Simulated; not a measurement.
**A Hubbard U under G0W0: GaCuSe2 (I-42d)**

Aim: G0W0 for GaCuSe2 (I-42d) as the U on Cu d of the start is raised.

Main program and level: unnamed code; G0W0 on a series of starts, plane waves, PAW.

**What was measured.**

- Gap 1.72 eV: thermal gap from intrinsic conductivity perpendicular to c, 380-530 K; temperature-dependent electrical conductivity; bulk crystal (n-type Bridgman-grown single crystal) (“Growth and anisotropy of transport properties of CuGaSe2 single crystals”, 2018, pmc:6251020).

- Gap 1.7 eV: thermal gap from Hall coefficient in intrinsic region, perpendicular to c; temperature-dependent Hall effect; bulk crystal (n-type Bridgman-grown single crystal) (“Growth and anisotropy of transport properties of CuGaSe2 single crystals”, 2018, pmc:6251020).

Report form: the programs' logs are mostly left out.

In doubt: one-shot GW on d or f shells is unsure, so the values of those runs are not to be relied on.

### 1. The structure

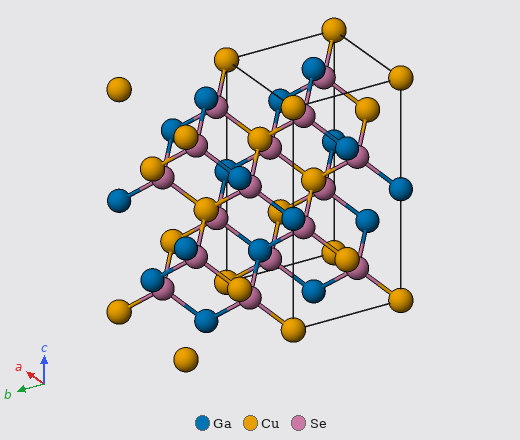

The cell as given, from a free direction (gallium blue, copper orange, selenium pink). 1×2×1 cells are drawn. This picture shows the conventional cell, with its axes. Bonds to atoms that aren't drawn are left out. Some periodic images of atoms are drawn too.

The cell and positions come from the Crystallography Open Database and are kept as given unless a step says otherwise.

### 2. Start PBE

Now the one-shot GW correction: screening in the RPA, then the self-energy of the levels asked for. This step takes PAW set soft_1 files.

This step: G0W0 on PBE, plane waves, PAW; PAW set soft_1.

Contents of input.yaml:

```yaml
crystal:
  lattice:
    - [-2.80955, 2.80955, 5.513]
    - [2.80955, -2.80955, 5.513]
    - [2.80955, 2.80955, -5.513]
  atoms:
    - { symbol: Ga, position: [0.5, 0.5, 0.0] }
    - { symbol: Ga, position: [0.25, 0.75, 0.5] }
    - { symbol: Cu, position: [0.0, 0.0, 0.0] }
    - { symbol: Cu, position: [0.75, 0.25, 0.5] }
    - { symbol: Se, position: [0.375, 0.37562, 0.50062] }
    - { symbol: Se, position: [0.62438, 0.125, 0.99938] }
    - { symbol: Se, position: [0.875, 0.87438, 0.49938] }
    - { symbol: Se, position: [0.12562, 0.625, 0.00062] }
kpoints:
  mp_grid: { grid: [4, 4, 4] }
hamiltonian:
  xc: pbe
  pseudopotentials: { kind: paw, paw: { folder: soft_1 } }
scf:
  occupations: { method: fixed }
gw:
  n_empty_bands: 726
  ecut_chi: 150.0
  qp_bands: [v2, c2]
  qp_kpoints: band_edges
  screening: { model: contour_deformation }
```

The run is started by

```console
dft run input.yaml --threads 2 --pin off --max-ram 92160MiB --backend cuda --events-out ev --progress --plain --runs-dir out --devices 1 --max-vram 13GiB
```

Run time: 1.8 min. Hardware: 1 × NVIDIA H100 80GB HBM3 (shared by 6 runs) with 2 threads of AMD EPYC 7R13 (Zen 3), shared host; peak memory 3.3 GiB.

Numbers from this step:

```
bands summed                                 : 790
RPA ε∞ on this mesh (eigenvalues)            : 45.69, 45.69, 136.1
plane waves in the screening matrix          : 727
q-points in the mesh                         : 64
G0W0 gap on the mesh                         : 0.6940 eV
k of the valence top                         : 0, 0, 0
k of the conduction bottom                   : 0, 0, 0
starting gap on the mesh                     : 0.2316 eV
Z at the valence top                         : 0.6656
Z at the conduction bottom                   : 0.7270
least direct G0W0 gap on the computed points : 0.6940 eV
```

The gap on the mesh goes from 0.23 eV to 0.69 eV, a correction of +0.46 eV. Between the two edge states, bare exchange in place of the xc potential would open the gap by 8.64 eV, and correlation takes back 8.18 eV.

### 3. Start PBE+U(Cu-d,2)

A Hubbard term shifts the chosen shell in the start, and with it the screening and the orbitals.

This step: G0W0 on PBE+U, plane waves, PAW; PAW set soft_1.

input.yaml: that of step 2 with these lines changed.

```diff
@@ -18,2 +18,5 @@
   xc: pbe
+  hubbard:
+    projectors: ortho-atomic
+    sites: [{ species: Cu, l: d, u_eff: 2.0 }]
   pseudopotentials: { kind: paw, paw: { folder: soft_1 } }
```

The job ended after 1.7 min (1 × NVIDIA H100 80GB HBM3 (shared by 6 runs) with 2 threads; peak memory 3.3 GiB; 2.4 min of CPU time).

This step gave:

```
bands summed                                 : 790
RPA ε∞ on this mesh (eigenvalues)            : 17.88, 17.88, 26.61
plane waves in the screening matrix          : 727
q-points in the mesh                         : 64
G0W0 gap on the mesh                         : 0.9112 eV
k of the valence top                         : 0, 0, 0
k of the conduction bottom                   : 0, 0, 0
starting gap on the mesh                     : 0.4727 eV
Z at the valence top                         : 0.7007
Z at the conduction bottom                   : 0.7476
least direct G0W0 gap on the computed points : 0.9112 eV
```

Against the run with 4×4×4 mesh, 726 empty bands, screening to 150 eV, PAW set soft_1 files on PBE, the gap moves by +0.22 eV, while the start moved by +0.24 eV.

### 4. Start PBE+U(Cu-d,3)

input.yaml: that of step 3 with these lines changed.

```diff
@@ -20,3 +20,3 @@
     projectors: ortho-atomic
-    sites: [{ species: Cu, l: d, u_eff: 2.0 }]
+    sites: [{ species: Cu, l: d, u_eff: 3.0 }]
   pseudopotentials: { kind: paw, paw: { folder: soft_1 } }
```

Wall time 98 s (1 × NVIDIA H100 80GB HBM3 (shared by 6 runs) with 2 threads); peak memory 3.3 GiB.

Numbers from this step:

```yaml
bands_summed: 790
rpa_eps_infinity_on_this_mesh_eigenvalues: 14.52, 14.52, 19.11
plane_waves_in_the_screening_matrix: 727
g0w0_gap_on_the_mesh: 1.020 eV
k_of_the_valence_top: 0, 0, 0
k_of_the_conduction_bottom: 0, 0, 0
starting_gap_on_the_mesh: 0.5750 eV
least_direct_g0w0_gap_on_the_computed_points: 1.020 eV
```

Against the run with 4×4×4 mesh, 726 empty bands, screening to 150 eV, PAW set soft_1 files on PBE+U(Cu-d,2), the gap moves by +0.11 eV, while the start moved by +0.10 eV.

### 5. Start PBE+U(Cu-d,6)

input.yaml: that of step 4 with these lines changed.

```diff
@@ -20,3 +20,3 @@
     projectors: ortho-atomic
-    sites: [{ species: Cu, l: d, u_eff: 3.0 }]
+    sites: [{ species: Cu, l: d, u_eff: 6.0 }]
   pseudopotentials: { kind: paw, paw: { folder: soft_1 } }
```

Run time: 2.3 min. Hardware: 1 × NVIDIA H100 80GB HBM3 (shared by 6 runs) with 2 threads; peak memory 3.3 GiB; 3.2 min of CPU time.

Numbers from this step:

- bands summed: 790
- RPA ε∞ on this mesh (eigenvalues): 10.72, 10.72, 12.24
- plane waves in the screening matrix: 727
- G0W0 gap on the mesh: 1.320 eV
- k of the valence top: 0, 0, 0
- k of the conduction bottom: 0, 0, 0
- starting gap on the mesh: 0.8140 eV
- least direct G0W0 gap on the computed points: 1.320 eV

Against the run with 4×4×4 mesh, 726 empty bands, screening to 150 eV, PAW set soft_1 files on PBE+U(Cu-d,3), the gap moves by +0.30 eV, while the start moved by +0.24 eV.

### 6. The series

All with 4×4×4 mesh, 726 empty bands, screening to 150 eV, PAW set soft_1 files. Times are wall times on 1 × NVIDIA H100 80GB HBM3 (shared by 6 runs) with 2 threads of AMD EPYC 7R13 (Zen 3), shared host, good to a factor of about two.

```
U on Cu d (eV)  starting gap (eV)  G0W0 gap (eV)  shift (eV)  mean RPA ε∞     time
             0               0.23           0.69       +0.46        75.82  1.8 min
             2               0.47           0.91       +0.44        20.79  1.7 min
             3               0.58           1.02       +0.45        16.05     98 s
             6               0.81           1.32       +0.51        11.22  2.3 min
```

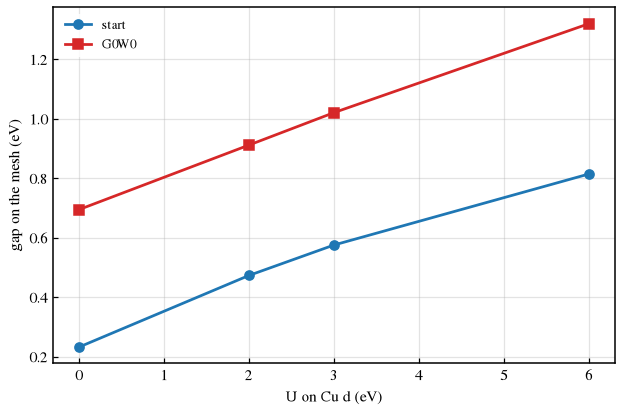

Starting and G0W0 gaps against the U on Cu d.

### 7. Results

| Item | Value |
| --- | --- |
| PBE | start 0.23 eV, G0W0 0.69 eV |
| PBE+U(Cu-d,2) | start 0.47 eV, G0W0 0.91 eV |
| PBE+U(Cu-d,3) | start 0.58 eV, G0W0 1.02 eV |
| PBE+U(Cu-d,6) | start 0.81 eV, G0W0 1.32 eV |
| known limits | not at the basis limit; mesh may overstate the screening; d shell near the gap, gap tends to lie low; no spin-orbit coupling; coarse k mesh |

What this shows: From 0 to 6 eV the starting gap changes by +0.58 eV and the G0W0 gap by +0.63 eV, while the mean ε∞ goes from 75.82 to 11.22. The correction stays positive over the whole series, so no start here reproduces itself. Against experiment, by G0W0@PBE: the gap of 0.69 eV lies −1.03 eV from the measured 1.72 eV (transport, 2018); the gap of 0.69 eV lies −1.01 eV from the measured 1.7 eV (transport, 2018). The fundamental gap at the top of the series is 1.32 eV. These are gaps on a coarse mesh. The calculation has static nuclei and no excitons; a measured gap holds zero-point and thermal motion, which mostly lowers it. Bands and cutoff are finite, so the gap is not at the basis limit. The miss can reach some tenths of an eV and take either sign; the mesh is an error of its own. The 4×4×4 mesh is coarse for this cell (its supercell is 27 Å along the shortest edge). The RPA ε∞ on it, from the PBE start, is 45.69 and 136.09; such meshes misread the long-range screening, most where the gap is narrow. For the PBE start: The RPA ε∞ on this mesh reaches over 25; with a narrow direct gap a coarse mesh can overstate it, and the correction is then too small. A d shell, filled or nearly so, lies near the gap. One-shot GW converges very slowly in bands there, not always from below, and on a semilocal start the gap tends to come out low; starts rich in exact exchange can overshoot instead. The many-body steps are scalar-relativistic: spin-orbit coupling is not in them.

[Paths, hosts, dates, memory and timing lines, banners, echoed tables and standing remarks are left out of the program output.]

[Logs are printed without paths, hosts, clocks, repeated set-up lines and the standing remarks that a program may print on its own settings, such as how far it seeks lower states.]

[Runs of the session that timed out or met a known fault of the program may be left out.]

[Cells called generated may have been cut or substituted from an entry of the Crystallography Open Database or the Materials Project.]

[Hosts, paths, dates, database ids (printed as entryN), source tags and the programs' standing remarks are cut or masked in the printed files.]
